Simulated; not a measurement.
# B2H (doublet): correlated methods under varied settings at distance B1–B2 = 2.092 Å

What do other methods and options give for B2H (doublet) at this geometry, and how long do they take?

The runs use an electronic-structure code, Gaussian basis; the settings change from run to run.

13 further runs of the same task are left out: 10 that didn't finish, 3 set aside as unsound or not needed.

**1. The geometry**

The geometry derives from a PBE0/def2-TZVP stationary point (not a proven minimum). One bond is set to the value named and the two fragments are kept rigid.

3 atoms, charge 0, spin multiplicity 2.

Atoms are counted from 1 here; the program's logs count them from 0.

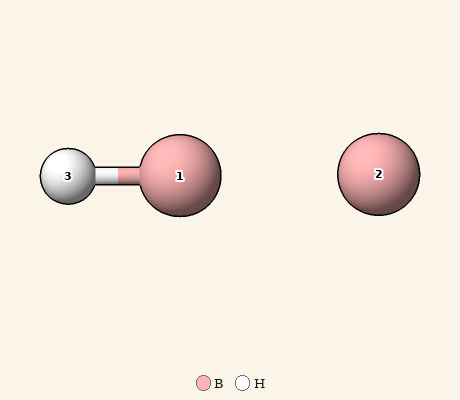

The structure; boron pink, hydrogen white; atoms are numbered from 1 in the order of the file.

**2. CCSD(T) on ROHF/6-31G**

File in.yaml:

```yaml
crystal:
  periodic: [false, false, false]
  atoms:
    - {symbol: B, position_ang: [0.000000, 0.000000, 0.304852]}
    - {symbol: B, position_ang: [0.000000, 0.000000, -1.787148]}
    - {symbol: H, position_ang: [0.000000, 0.000000, 1.482296]}
basis:
  gaussian: {orbitals: 6-31G, point_charges: [{charge: -0.50, position_ang: [3.112, 0.837, -0.731]}]}
magnetization: {spin_polarized: false, initial_magnetization: 1}
correlation: {method: ccsd_t, electrons: outside_noble_gas, diis_vectors: 4}
```

Run with:

```sh
$ dft run in.yaml --threads 1 --pin off --events-out ev --progress --plain --max-ram 2393MiB
```

Standard output, shortened:

```text
Functional definition: HF
  name "HF"
  cite "Fock, Z. Phys. 61, 126 (1930) doi:10.1007/BF01340294"
  parent pbe
[...]
284 factors; integrals over basis functions are off by at most 2.5e-4 eV
[...]
mean field -1352.07742655 eV, -49.6879289548 hartree, gradient 6.7e-6 eV, S^2 0.750000; 12 other end points of the search recorded, 0 dependent functions left out
[...]
determinant -1352.07742655 eV, -49.6879289548 hartree, with singles and doubles -1355.10237715 eV, -49.7990938388 hartree
determinant -1351.90225118 eV, -49.6814913787 hartree, with singles and doubles -1354.93352477 eV, -49.7928886283 hartree
determinant -1349.86687559 eV, -49.6066927054 hartree, with singles and doubles -1353.80369087 eV, -49.7513679984 hartree
determinant -1349.48990995 eV, -49.5928394734 hartree, with singles and doubles -1353.47358171 eV, -49.7392367106 hartree
determinant -1348.72764089 eV, -49.5648266023 hartree, with singles and doubles -1352.15102262 eV, -49.6906335605 hartree
determinant -1348.59083890 eV, -49.5597992219 hartree, with singles and doubles -1352.02103249 eV, -49.6858565113 hartree
determinant -1352.07742655 eV, -49.6879289548 hartree, with singles and doubles -1355.10089595 eV, -49.7990394057 hartree
determinant -1351.90225118 eV, -49.6814913787 hartree, with singles and doubles -1354.93202223 eV, -49.7928334109 hartree
2 core orbitals not correlated: weight in the atoms' cores, before any rotation towards them, 1.000 or more for the frozen orbitals, at most 0.000 for the correlated occupied ones
reference -1352.07742655 eV, -49.6879289548 hartree; 4, 3 occupied and 14, 15 virtual orbitals, 284 factors
second order -2.01474814 eV of doubles, -0.02413128 eV of singles
cycle   1  -3.02346667 eV  change    2.7e-6 eV  update   5.6e-6
perturbative correction -0.08967781 eV, -0.0032955988 hartree
Total energy: -1355.19057104 eV, -49.8023349044 hartree
```

It took 0.84 s on 1 thread of Arm Neoverse V1, shared host.

From the report: correlation -3.1131 eV; T1 0.034; largest double amplitude 0.08.

**3. NEVPT2(3,4)/STO-3G**

File in.yaml:

```yaml
crystal:
  periodic: [false, false, false]
  atoms:
    - {symbol: B, position_ang: [0.000000, 0.000000, 0.304852]}
    - {symbol: B, position_ang: [0.000000, 0.000000, -1.787148]}
    - {symbol: H, position_ang: [0.000000, 0.000000, 1.482296]}
basis:
  gaussian: {orbitals: STO-3G, point_charges: [{charge: 0.50, position_ang: [2.758, 0.464, 0.949]}]}
magnetization: {spin_polarized: false, initial_magnetization: 1}
correlation: {method: sc_nevpt2, electrons: valence, active_space: {window: {electrons: 3, orbitals: 4}, states: [{multiplicity: 2, weights: [1, 0.5, 0.5, 1]}], root: 3}}
```

The command is unchanged.

Standard output, shortened:

```text
Functional definition: HF
  name "HF"
  cite "Fock, Z. Phys. 61, 126 (1930) doi:10.1007/BF01340294"
  parent pbe
[...]
166 factors; integrals over basis functions are off by at most 2.5e-8 eV
[...]
mean field -1332.60416261 eV, -48.9722997043 hartree, gradient 2.8e-6 eV, S^2 0.750000; 8 other end points of the search recorded, 0 dependent functions left out
reference -1332.60416261 eV, -48.9722997043 hartree; 6, 5 occupied and 5, 6 virtual orbitals, 166 factors
state -1333.02552822 eV, -48.9877846049 hartree
state -1332.84867401 eV, -48.9812853326 hartree
state -1331.87504192 eV, -48.9455050131 hartree
state -1331.87082379 eV, -48.9453499999 hartree
state -1333.02552822 eV, -48.9877846049 hartree; corrected -1334.27084272 eV, -49.0335490687 hartree
state -1332.84867401 eV, -48.9812853326 hartree; corrected -1334.15719101 eV, -49.0293724454 hartree
[...]
state -1330.41049946 eV, -48.8916840705 hartree
state -1333.07681471 eV, -48.9896693486 hartree; corrected -1334.64118110 eV, -49.0471587531 hartree
state -1331.72900653 eV, -48.9401383118 hartree; corrected -1333.14723790 eV, -48.9922573533 hartree
state -1330.50213202 eV, -48.8950515051 hartree; corrected -1333.35800964 eV, -49.0000030719 hartree
state -1330.41049946 eV, -48.8916840705 hartree; corrected -1333.35601307 eV, -48.9999296990 hartree
state -1333.07681471 eV, -48.9896693486 hartree; corrected -1334.64118110 eV, -49.0471587531 hartree
state -1331.72900653 eV, -48.9401383118 hartree; corrected -1333.14723790 eV, -48.9922573533 hartree
state -1330.50213202 eV, -48.8950515051 hartree; corrected -1333.35800964 eV, -49.0000030719 hartree
state -1330.41049946 eV, -48.8916840705 hartree; corrected -1333.35601307 eV, -48.9999296990 hartree
WARN: the results are in doubt because another end's mean lies 0.885 eV lower, and its corrected mean 0.105 eV higher
Total energy: -1333.35601307 eV, -48.9999296990 hartree
In doubt: another end's mean lies 0.885 eV lower, and its corrected mean 0.105 eV higher
```

It took 0.3 s on 1 thread of Arm Neoverse V1, shared host.

From the report: 24 determinants; active occupations (of the averaged states) 1.57, 0.75, 0.52, 0.15. The program marks this result as in doubt; its last lines say why.

**4. MRCISD+Q(3,8)/6-31G**

File in.yaml:

```yaml
crystal:
  periodic: [false, false, false]
  atoms:
    - {symbol: B, position_ang: [0.000000, 0.000000, 0.304852]}
    - {symbol: B, position_ang: [0.000000, 0.000000, -1.787148]}
    - {symbol: H, position_ang: [0.000000, 0.000000, 1.482296]}
basis:
  gaussian: {orbitals: 6-31G}
magnetization: {spin_polarized: false, initial_magnetization: 1}
correlation: {method: fic_mrcisd_q, electrons: outside_noble_gas, active_space: {window: {electrons: 3, orbitals: 8}}}
scf: {lower_state_search: off}
```

Launched as before.

Standard output, shortened:

```text
Functional definition: HF
  name "HF"
  cite "Fock, Z. Phys. 61, 126 (1930) doi:10.1007/BF01340294"
  parent pbe
[...]
284 factors; integrals over basis functions are off by at most 2.5e-4 eV
[...]
mean field -1351.87580380 eV, -49.6805194553 hartree, gradient 5.6e-6 eV, S^2 0.750000; 0 other end points of the search recorded, 0 dependent functions left out
reference -1351.87580380 eV, -49.6805194553 hartree; 6, 5 occupied and 14, 15 virtual orbitals, 284 factors
state -1352.99862857 eV, -49.7217825045 hartree
contracted CI cycle   1: correlation 0.00000000 eV, 0.0000000000 hartree, residual 8.65e0 eV
contracted CI cycle   2: correlation -1.77950774 eV, -0.0653957032 hartree, residual 1.96e0 eV
contracted CI cycle   3: correlation -1.90380651 eV, -0.0699635987 hartree, residual 6.39e-1 eV
contracted CI cycle   4: correlation -1.91547695 eV, -0.0703924795 hartree, residual 2.04e-1 eV
contracted CI cycle   5: correlation -1.91681852 eV, -0.0704417814 hartree, residual 8.94e-2 eV
contracted CI cycle   6: correlation -1.91712802 eV, -0.0704531554 hartree, residual 4.61e-2 eV
contracted CI cycle   7: correlation -1.91720711 eV, -0.0704560618 hartree, residual 2.51e-2 eV
contracted CI cycle   8: correlation -1.91722563 eV, -0.0704567422 hartree, residual 1.19e-2 eV
contracted CI cycle   9: correlation -1.91722972 eV, -0.0704568925 hartree, residual 4.45e-3 eV
contracted CI cycle  10: correlation -1.91723027 eV, -0.0704569130 hartree, residual 1.61e-3 eV
contracted CI cycle  11: correlation -1.91723034 eV, -0.0704569156 hartree, residual 5.83e-4 eV
state -1352.99862857 eV, -49.7217825045 hartree; corrected -1355.03970806 eV, -49.7967907923 hartree
Total energy: -1355.03970806 eV, -49.7967907923 hartree
Checks for a lower state left out: stability, starts, cluster_reference, orbital_swaps, neighbouring_geometries, increment
```

It took 1.5 s on 1 thread of Arm Neoverse V1, shared host.

From the report: 112 determinants; active occupations 1.86, 1.00, 0.07, 0.05, 0.01, 0.00, 0.00, 0.00.

**5. CCSDT(Q) on UHF/def2-SVP**

File in.yaml:

```yaml
crystal:
  periodic: [false, false, false]
  atoms:
    - {symbol: B, position_ang: [0.000000, 0.000000, 0.304852]}
    - {symbol: B, position_ang: [0.000000, 0.000000, -1.787148]}
    - {symbol: H, position_ang: [0.000000, 0.000000, 1.482296]}
basis:
  gaussian: {orbitals: def2-SVP}
magnetization: {spin_polarized: true, initial_magnetization: 1}
correlation: {method: ccsdt_q, electrons: valence, diis_vectors: 12}
```

Same command.

Standard output, shortened:

```text
Functional definition: HF
  name "HF"
  cite "Fock, Z. Phys. 61, 126 (1930) doi:10.1007/BF01340294"
  parent pbe
[...]
573 factors; integrals over basis functions are off by at most 1.4e-7 eV
[...]
mean field -1351.41242850 eV, -49.6634907271 hartree, gradient 2.3e-6 eV, S^2 1.336651; 24 other end points of the search recorded, 0 dependent functions left out
determinant -1351.41242850 eV, -49.6634907271 hartree, with singles and doubles -1355.22417404 eV, -49.8035697921 hartree
determinant -1350.72639048 eV, -49.6382792950 hartree, with singles and doubles -1354.26946141 eV, -49.7684847501 hartree
determinant -1350.57999976 eV, -49.6328995352 hartree, with singles and doubles -1354.56899258 eV, -49.7794923174 hartree
determinant -1350.48195997 eV, -49.6292966392 hartree, with singles and doubles -1353.90387707 eV, -49.7550497732 hartree
[...]
determinant -1349.26366589 eV, -49.5845251579 hartree, with singles and doubles -1353.94739461 eV, -49.7566490134 hartree
determinant -1348.82734173 eV, -49.5684905407 hartree, with singles and doubles -1352.56112217 eV, -49.7057044408 hartree
determinant -1351.24540176 eV, -49.6573526076 hartree, with singles and doubles -1355.28368980 eV, -49.8057569558 hartree
determinant -1351.19299887 eV, -49.6554268368 hartree, with singles and doubles -1355.32137726 eV, -49.8071419444 hartree
2 core orbitals not correlated: weight in the atoms' cores, before any rotation towards them, 1.000 or more for the frozen orbitals, at most 0.000 for the correlated occupied ones
reference -1351.41242850 eV, -49.6634907271 hartree; 4, 3 occupied and 27, 28 virtual orbitals, 573 factors
second order -2.68435291 eV of doubles, -0.00000000 eV of singles
cycle   1  -3.27376962 eV  change   -5.9e-1 eV  update   8.7e-2
[...]
cycle  42  -4.10831744 eV  change    4.0e-7 eV  update   2.0e-7
perturbative correction -0.01105924 eV, -0.0004064196 hartree
Total energy: -1355.53180518 eV, -49.8148750277 hartree
```

Wall time 12 s (1 thread of Arm Neoverse V1, shared host).

From the report: ⟨S²⟩ of the determinant 1.337 (pure doublet: 0.75); correlation -4.1194 eV; T1 0.139; largest double amplitude 0.11. The determinant is far from a pure spin state, so its energy mixes those of several spin states (harmless only where they are near-degenerate, as at dissociation).

(Continued in part 2 of 2.)
